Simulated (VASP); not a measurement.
# AgI: the relaxed cell at several levels, part 2 of 2

Aim: relax AgI at several levels and hold each cell against experiment. The start is a cell from a database of measured crystal structures.

VASP 6.6.1, plane waves and PAW; the level of theory is named at each step.

So far. Step 2 (Relaxation with PBE): It ends with a largest force of 0.002 eV/Å and a pressure of 0.02 GPa. The volume lies +5.7 % from that of the database's start. The conventional cell has a = 4.676 and c = 7.679 Å.

## 3. Relaxation with LDA

This step: LDA; plane waves and PAW (Ag, I) (VASP 6.6.1).

LDA, the lowest rung, knows the local density alone.

Contents of INCAR:

```
SYSTEM = AgI
PREC = Accurate
ENCUT = 520
EDIFF = 1E-06
NELM = 100
ISMEAR = -1
SIGMA = 0.05
LREAL = .FALSE.
ALGO = Normal
GGA = CA
NBANDS = 24
LASPH = .TRUE.
LORBIT = 11
LWAVE = .FALSE.
LCHARG = .FALSE.
KPAR = 2
IBRION = 2
NSW = 60
ISIF = 3
EDIFFG = -0.01
```

Contents of POSCAR:

```
AgI
1.0
    4.5980000000      0.0000000000      0.0000000000
   -2.2990000000      3.9819848066      0.0000000000
    0.0000000000      0.0000000000      7.5140000000
Ag I
2 2
Direct
    0.3333333333      0.6666666667      0.6300000000
    0.6666666667      0.3333333333      0.1300000000
    0.3333333333      0.6666666667      0.0000000000
    0.6666666667      0.3333333333      0.5000000000
```

Contents of KPOINTS:

```
Automatic mesh
0
Gamma
6 6 3
0 0 0
```

Potentials, in the order of the species: Ag and I (PBE family, release 64).

The run is started by

```console
$ mpirun -np 2 vasp_std
```

The program printed:

```text
[banner, memory and clock lines left out]
running    2 mpi-ranks, on    1 nodes
 distrk:  each k-point on    1 cores,    2 groups
 distr:  one band on    1 cores,    1 groups

 POSCAR found type information on POSCAR AgI
 POSCAR found :  2 types and       4 ions
|                                                                             |
|               ----> ADVICE to this user running VASP <----                  |
|                                                                             |
|     You enforced a specific xc type in the INCAR file but a different       |
|     [... a line on the potential file left out ...]
|     I HOPE YOU KNOW WHAT YOU ARE DOING!                                     |
|                                                                             |

 LDA part: xc-table for (Slater(with rela. corr.)+CA(PZ))
 , standard interpolation
 POSCAR, INCAR and KPOINTS ok, starting setup
 FFT: planning ... GRIDC
 FFT: planning ... GRID_SOFT
 FFT: planning ... GRID
 WAVECAR not read
 entering main loop
       N       E                     dE             d eps       ncg     rms          rms(c)
DAV:   1     0.204951254373E+03    0.20495E+03   -0.15711E+04   672   0.129E+03
DAV:   2    -0.239584604147E+01   -0.20735E+03   -0.19995E+03   800   0.250E+02
DAV:   3    -0.124198894678E+02   -0.10024E+02   -0.99838E+01   800   0.565E+01
DAV:   4    -0.126036868762E+02   -0.18380E+00   -0.18375E+00   904   0.750E+00
DAV:   5    -0.126050288896E+02   -0.13420E-02   -0.13419E-02   840   0.713E-01    0.727E+00
DAV:   6    -0.122539790706E+02    0.35105E+00   -0.15834E+00   688   0.133E+01    0.526E+00
DAV:   7    -0.122562025223E+02   -0.22235E-02   -0.19006E-01   704   0.214E+00    0.257E+00
DAV:   8    -0.122509936996E+02    0.52088E-02   -0.11498E-02   832   0.103E+00    0.416E-01
DAV:   9    -0.122506634812E+02    0.33022E-03   -0.30517E-03   760   0.590E-01    0.578E-02
DAV:  10    -0.122506810147E+02   -0.17533E-04   -0.13141E-04   832   0.712E-02    0.360E-02
DAV:  11    -0.122506911756E+02   -0.10161E-04   -0.19792E-05   752   0.367E-02    0.165E-02
DAV:  12    -0.122506905436E+02    0.63198E-06   -0.78583E-06   848   0.328E-02
   1 F= -.12250691E+02 E0= -.12250690E+02  d E =-.122507E+02
 curvature:   0.00 expect dE= 0.000E+00 dE for cont linesearch  0.000E+00
 trial: gam= 0.00000 g(F)=  0.148E-02 g(S)=  0.152E+00 ort = 0.000E+00 (trialstep = 0.100E+01)
 search vector abs. value=  0.153E+00
 bond charge predicted
       N       E                     dE             d eps       ncg     rms          rms(c)
DAV:   1    -0.145901743270E+02   -0.23395E+01   -0.38154E+01   672   0.536E+01    0.988E+00
DAV:   2    -0.124521853760E+02    0.21380E+01   -0.93961E+00   672   0.290E+01    0.256E+00
DAV:   3    -0.123557905071E+02    0.96395E-01   -0.28354E-01   768   0.345E+00    0.163E+00
DAV:   4    -0.123291207631E+02    0.26670E-01   -0.11114E-01   672   0.161E+00    0.777E-01
DAV:   5    -0.123282105246E+02    0.91024E-03   -0.73039E-03   816   0.825E-01    0.754E-01
DAV:   6    -0.123283915807E+02   -0.18106E-03   -0.31128E-03   720   0.406E-01    0.246E-01
DAV:   7    -0.123279045136E+02    0.48707E-03   -0.12687E-03   696   0.384E-01    0.803E-02
DAV:   8    -0.123279247111E+02   -0.20197E-04   -0.32226E-04   768   0.104E-01    0.426E-02
DAV:   9    -0.123279232162E+02    0.14948E-05   -0.21757E-05   760   0.433E-02    0.250E-02
DAV:  10    -0.123279232127E+02    0.34975E-08   -0.30873E-06   752   0.835E-03
   2 F= -.12327923E+02 E0= -.12327923E+02  d E =-.772327E-01
[...]
3 F= -.12328123E+02 E0= -.12328123E+02  d E =-.774329E-01
[...]
4 F= -.12328836E+02 E0= -.12328835E+02  d E =-.712263E-03
[...]
5 F= -.12328847E+02 E0= -.12328847E+02  d E =-.723755E-03
[...]
6 F= -.12328905E+02 E0= -.12328905E+02  d E =-.576998E-04
[...]
7 F= -.12329044E+02 E0= -.12329044E+02  d E =-.197082E-03
[...]
8 F= -.12329172E+02 E0= -.12329172E+02  d E =-.324553E-03
 curvature:  -5.78 expect dE=-0.562E-03 dE for cont linesearch -0.262E-05
 trial: gam= 1.58352 g(F)=  0.500E-05 g(S)=  0.923E-04 ort = 0.528E-05 (trialstep = 0.655E+00)
 search vector abs. value=  0.268E-03
 bond charge predicted
       N       E                     dE             d eps       ncg     rms          rms(c)
DAV:   1    -0.123296575625E+02   -0.48559E-03   -0.20716E-02   672   0.973E-01    0.144E-01
DAV:   2    -0.123292625968E+02    0.39497E-03   -0.17433E-03   744   0.423E-01    0.500E-02
DAV:   3    -0.123292339703E+02    0.28627E-04   -0.86405E-05   768   0.547E-02    0.334E-02
DAV:   4    -0.123292228389E+02    0.11131E-04   -0.24904E-05   744   0.369E-02    0.831E-03
DAV:   5    -0.123292222951E+02    0.54384E-06   -0.46671E-06   736   0.195E-02
   9 F= -.12329222E+02 E0= -.12329222E+02  d E =-.504974E-04
 trial-energy change:   -0.000050  1 .order   -0.000050   -0.000069   -0.000031
 step:   1.1916(harm=  1.1916)  dis= 0.00163  next Energy=   -12.329235 (dE=-0.629E-04)
 reached required accuracy - stopping structural energy minimisation
```

The job ended after 55 s (2 MPI ranks of Intel Xeon 6975P-C (Granite Rapids), shared host; peak memory 0.45 GiB).

From OUTCAR (step 3):

```text
 Found     14 irreducible k-points:

   NELECT =      36.0000    total number of electrons

 E-fermi :   4.1841

 k-point     1 :       0.0000    0.0000    0.0000
  band No.  band energies     occupation
    ...
     14       2.7753      2.00000
     15       2.7753      2.00000
     16       3.5192      2.00000
     17       3.6050      1.99998
     18       3.6050      1.99998
     19       4.7204      0.00004
     20       6.0050      0.00000
     21       9.1072      0.00000
     22       9.1072      0.00000
     23       9.2390      0.00000
    ...

 k-point     2 :       0.1667    0.0000    0.0000
  band No.  band energies     occupation
    ...
     14       2.0024      2.00000
     15       2.4549      2.00000
     16       2.6694      2.00000
     17       3.3151      2.00000
     18       3.4044      2.00000
     19       5.6960      0.00000
     20       6.7746      0.00000
     21       8.4727      0.00000
     22       9.3889      0.00000
     23       9.4254      0.00000
    ...

  Total       -0.0164740     -0.0164740     -0.0196241      0.0000000      0.0000000      0.0000000
  in kB       -0.2057143     -0.2057143     -0.2450500      0.0000000      0.0000000      0.0000000
  external PRESSURE =      -0.2188262 kB  Pullay stress =       0.0000000 kB

  energy-cutoff  :      520.00
  volume of cell :      128.31
      direct lattice vectors                 reciprocal lattice vectors
     4.488682465  0.000000000  0.000000000     0.222782522  0.128623549  0.000000000
    -2.244341233  3.887313044  0.000000000     0.000000000  0.257247098 -0.000000000
    -0.000000000  0.000000000  7.353201174    -0.000000000 -0.000000000  0.135995191

 POSITION                                       TOTAL-FORCE (eV/Angst)
 -----------------------------------------------------------------------------------
     -0.00000      2.59154      4.61729         0.000000     -0.000000     -0.003464
      2.24434      1.29577      0.94069         0.000000     -0.000000     -0.003464
     -0.00000      2.59154      0.01522        -0.000000      0.000000      0.003464
      2.24434      1.29577      3.69183        -0.000000      0.000000      0.003464
 -----------------------------------------------------------------------------------
    total drift:                                0.000000     -0.000000      0.000498

  FREE ENERGIE OF THE ION-ELECTRON SYSTEM (eV)
  ---------------------------------------------------
  free  energy   TOTEN  =       -12.3292222951 eV

  energy  without entropy=      -12.3292217911  energy(sigma->0) =      -12.32922204

 total charge
# of ion       s       p       d       tot
------------------------------------------
    1        0.330   0.268   9.280   9.878
    2        0.330   0.268   9.280   9.878
    3        1.500   2.739   0.044   4.283
    4        1.500   2.739   0.044   4.283
--------------------------------------------------
tot          3.659   6.015  18.649  28.323

[... 9 parts as in an earlier step ...]

[... 5 further parts left out ...]
```

CONTCAR:

```
AgI
   1.00000000000000
     4.4886824652162494    0.0000000000000000    0.0000000000000000
    -2.2443412326081247    3.8873130443982431    0.0000000000000000
    -0.0000000000000000    0.0000000000000000    7.3532011738570864
  Ag              I
     2     2
Direct
     0.3333333332999970    0.6666666667000030    0.6279295196729543
     0.6666666667000030    0.3333333332999970    0.1279295196729541
     0.3333333332999970    0.6666666667000030    0.0020704803270485
     0.6666666667000030    0.3333333332999970    0.5020704803270483
```

The PAW data sets were made with PBE, though LDA sets exist; this is a small mismatch.

Relaxation path:

```
step  energy less that of the first step (eV)  largest force (eV/Å)  pressure (GPa)  volume (Å³)
   1                                   0.0000                0.0877           -2.37       137.58
   2                                  -0.0772                0.0551            0.19       127.68
   3                                  -0.0774                0.0576            0.03       128.13
   4                                  -0.0781                0.0182            0.01       128.18
   5                                  -0.0782                0.0122            0.01       128.18
   6                                  -0.0782                0.0116            0.00       128.21
   7                                  -0.0784                0.0092           -0.02       128.28
   8                                  -0.0785                0.0051           -0.06       128.43
   9                                  -0.0785                0.0035           -0.02       128.31
```

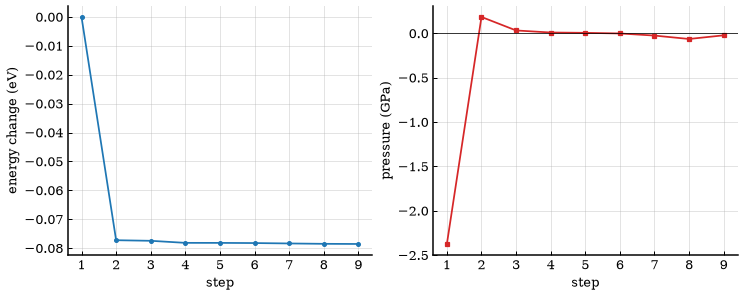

Energy and pressure along the relaxation.

```
conventional cell, symmetrised  before  after  change
                         a (Å)   4.598  4.489  -2.4 %
                         b (Å)   4.598  4.489  -2.4 %
                         c (Å)   7.514  7.353  -2.1 %
              volume (Å³/atom)   34.39  32.08  -6.7 %
```

The atoms that moved most (Å, as changes of fractional coordinates times the final cell):

```
atom     dx     dy      dz  length
 Ag2  0.000  0.000  -0.015   0.015
  I3  0.000  0.000   0.015   0.015
  I4  0.000  0.000   0.015   0.015
 Ag1  0.000  0.000  -0.015   0.015
```

Final coordinates:

```xyz
4
Lattice="4.4887 0.0000 0.0000 -2.2443 3.8873 0.0000 0.0000 0.0000 7.3532" Properties=species:S:1:pos:R:3 pbc="T T T"
Ag    0.0000    2.5915    4.6173
Ag    2.2443    1.2958    0.9407
I     0.0000    2.5915    0.0152
I     2.2443    1.2958    3.6918
```

This step gave:

| Quantity | Value |
| --- | --- |
| free energy (TOTEN) | -12.33 eV |
| Fermi energy | 4.184 eV |
| pressure | -0.02188 GPa |
| SCF cycles over all ionic steps | 62 |
| gap on the k-mesh | 1.115 eV |
| least direct gap on the k-mesh | 1.115 eV |

It ends at 32.08 Å³/atom, -6.7 % from the start, with -0.02 GPa left. The conventional cell has a = 4.489 and c = 7.353 Å.

## 4. Relaxation with PBE + D3(BJ)

This step: PBE with D3(BJ); plane waves and PAW (Ag, I) (VASP 6.6.1).

A dispersion term adds the long-range attraction that semilocal functionals lack. D3 with Becke-Johnson damping keeps a finite attraction at short range.

Changes to INCAR since step 3:

```diff
@@ -9,3 +9,4 @@
 ALGO = Normal
-GGA = CA
+GGA = PE
+IVDW = 12
 NBANDS = 24
```

POSCAR is that of step 3.

KPOINTS is that of step 3.

The run is started by

```console
$ mpirun -np 2 vasp_std
```

The program printed:

```text
[... set-up lines as in an earlier step ...]
 entering main loop
       N       E                     dE             d eps       ncg     rms          rms(c)
[... 14 cycles as in an earlier step ...]
   1 F= -.10822640E+02 E0= -.10822640E+02  d E =-.108226E+02
[...]
N       E                     dE             d eps       ncg     rms          rms(c)
DAV:   1    -0.954773668019E+01   -0.10617E-01   -0.87644E-01   672   0.567E+00    0.768E-01
DAV:   2    -0.953888400752E+01    0.88527E-02   -0.30708E-02   800   0.150E+00    0.291E-01
DAV:   3    -0.953651253156E+01    0.23715E-02   -0.33022E-03   776   0.366E-01    0.158E-01
DAV:   4    -0.953589406238E+01    0.61847E-03   -0.11756E-03   816   0.238E-01    0.476E-02
DAV:   5    -0.953589244011E+01    0.16223E-05   -0.11748E-04   744   0.839E-02    0.373E-02
DAV:   6    -0.953589485791E+01   -0.24178E-05   -0.95086E-06   784   0.227E-02    0.211E-02
DAV:   7    -0.953589762040E+01   -0.27625E-05   -0.45745E-06   704   0.164E-02    0.216E-03
DAV:   8    -0.953589775006E+01   -0.12967E-06   -0.47430E-07   480   0.670E-03
   2 F= -.10825824E+02 E0= -.10825824E+02  d E =-.318453E-02
 trial-energy change:   -0.003185  1 .order   -0.003196   -0.005244   -0.001147
 step:   1.2860(harm=  1.2799)  dis= 0.00579  next Energy=   -10.825988 (dE=-0.335E-02)
[...]
N       E                     dE             d eps       ncg     rms          rms(c)
DAV:   1    -0.953578320508E+01    0.11442E-03   -0.71634E-02   672   0.162E+00    0.219E-01
DAV:   2    -0.953505120017E+01    0.73200E-03   -0.25016E-03   800   0.432E-01    0.835E-02
DAV:   3    -0.953485784788E+01    0.19335E-03   -0.27422E-04   768   0.106E-01    0.456E-02
DAV:   4    -0.953480914777E+01    0.48700E-04   -0.95986E-05   808   0.681E-02    0.136E-02
DAV:   5    -0.953480933947E+01   -0.19170E-06   -0.98436E-06   752   0.245E-02
   3 F= -.10826006E+02 E0= -.10826006E+02  d E =-.336635E-02
[...]
reached required accuracy - stopping structural energy minimisation
```

Elapsed: 31 s, on 2 MPI ranks; peak memory 0.56 GiB.

OUTCAR, selected parts (step 4):

```text
 Edisp (eV)   -1.28993

 Edisp (eV)   -1.29120

  Total       0.02130     0.02130     0.00616     0.00000     0.00000     0.00000
  in kB       0.24902     0.24902     0.07204     0.00000     0.00000     0.00000
  external pressure =        0.19 kB  Pullay stress =        0.00 kB

 POSITION                                       TOTAL-FORCE (eV/Angst)
 -----------------------------------------------------------------------------------
     -0.00000      2.64253      4.75366        -0.000000     -0.000000     -0.007317
      2.28850      1.32127      0.97630         0.000000      0.000000     -0.007317
     -0.00000      2.64253      0.00581        -0.000000      0.000000      0.007317
      2.28850      1.32127      3.78317         0.000000     -0.000000      0.007317
 -----------------------------------------------------------------------------------
    total drift:                                0.000000     -0.000000      0.000732

  FREE ENERGIE OF THE ION-ELECTRON SYSTEM (eV)
  ---------------------------------------------------
  free  energy   TOTEN  =       -10.8260061630 eV

  energy  without entropy=      -10.8260061103  energy(sigma->0) =      -10.82600614

[... 2 parts as in an earlier step ...]

[... 2 further parts left out ...]
[key lines of the parts left out:]
E-fermi :   3.8346
```

Step by step:

```
step  energy less that of the first step (eV)  largest force (eV/Å)  pressure (GPa)  volume (Å³)
   1                                   0.0000                0.0933           -0.09       137.58
   2                                  -0.0032                0.0259           -0.02       137.18
   3                                  -0.0034                0.0073            0.02       137.06
```

```
conventional cell, symmetrised  before  after  change
                         a (Å)   4.598  4.577  -0.5 %
                         b (Å)   4.598  4.577  -0.5 %
                         c (Å)   7.514  7.555  +0.5 %
              volume (Å³/atom)   34.39  34.26  -0.4 %
```

The relaxed structure:

```xyz
4
Lattice="4.5770 0.0000 0.0000 -2.2885 3.9638 0.0000 0.0000 0.0000 7.5547" Properties=species:S:1:pos:R:3 pbc="T T T"
Ag    0.0000    2.6425    4.7537
Ag    2.2885    1.3213    0.9763
I     0.0000    2.6425    0.0058
I     2.2885    1.3213    3.7832
```

It ends at 34.26 Å³/atom, -0.4 % from the start, with 0.02 GPa left. The conventional cell has a = 4.577 and c = 7.555 Å. Against plain PBE, the dispersion term moves a by -2.1 % and c by -1.6 %.

## 5. The cells as a table

This step: relaxed cells at several levels; plane waves and PAW (VASP 6.6.1).

This step runs nothing: it gathers the runs above.

Lengths are those of the conventional cell; cost is the wall time of each run, as given at its step, times its ranks, without the set-up around it. Results by level, by row:

```
       level  volume (Å³/atom)  change from the start (%)  a (Å)  c (Å)  cost (core minutes)
         PBE             36.35                        5.7  4.676  7.679                 1.77
         LDA             32.08                       -6.7  4.489  7.353                 1.83
PBE + D3(BJ)             34.26                       -0.4  4.577  7.555                 1.03
```

## 6. Outcome

```json
{"volume, PBE": "36.35 Å³/atom", "volume, LDA": "32.08 Å³/atom", "volume, PBE + D3(BJ)": "34.26 Å³/atom"}
```

What this shows: For AgI the levels give volumes between 32.08 Å³/atom (LDA) and 36.35 Å³/atom (PBE), a spread of 13.3 %, while the cost of the finished runs spans a factor of 1.8. Against the volume of the start, a cell from experiment, PBE + D3(BJ) comes nearest (-0.4 %) and LDA lies farthest (-6.7 %); thermal expansion is in that cell alone. Within 2 % of it: PBE + D3(BJ). The costs hold the number of ionic steps as well as the price of the functional. Against the listed lengths the levels give a from -2.4 % to +1.7 % and c from -2.1 % to +2.2 %. Adding D3(BJ) to PBE changes the volume by -5.7 % (a by -2.1 % and c by -1.6 %). Within 0.02 Å all end in space group P6_3mc; the runs can't lower the symmetry of the start. Each is a single relaxation on the plane waves of the start cell, so larger changes of volume carry a basis-set error that was not tested here. Zero-point and thermal expansion are not included.

[Lines on the potential files, build, host, timing and source positions are cut from VASP's logs without a mark.]

[Logs are printed without paths, hosts, clocks, repeated set-up lines and the standing remarks that a program may print on its own settings, such as how far it seeks lower states.]

[Hosts, paths, dates, database ids (printed as entryN), source tags and the programs' standing remarks are cut or masked in the printed files.]

[A measured line is paired with the nearest computed mode of its activity, which favours agreement.]

[In band tables of VASP the shares of atoms and orbitals are scaled to a sum of 1 inside the atoms' spheres.]
